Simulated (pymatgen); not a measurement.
# X-ray powder lines of CuF₂

CuF₂ is monoclinic, space group P2₁/c (No. 14). What is shown is a simulation from the crystal structure: Cu Kα radiation (1.5418 Å), from 10° to 55°, kinematic theory, B factors of 0.2 to 0.4 Å². Lines under 0.5 % of the strongest are left out.

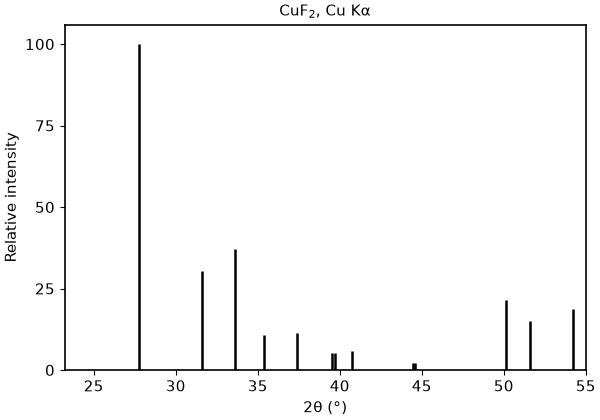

## Questions

1. What d belongs to the highest line, at 2θ = 27.73°?
2. Where would the line at 31.59° stand with Mo Kα radiation (0.71073 Å)?

## Answers

1. d = λ / (2 sin θ) = 1.5418 / (2 × sin 13.865°) = 3.217 Å; the planes are (011).
2. The spacing stays at 2.833 Å, so sin θ = 0.71073 / (2 × 2.833) = 0.1254 and 2θ = 14.4°.

The run (pymatgen, X-ray powder pattern, CuF2) took 1.3 s on 1 thread of Arm Neoverse V2, shared host.
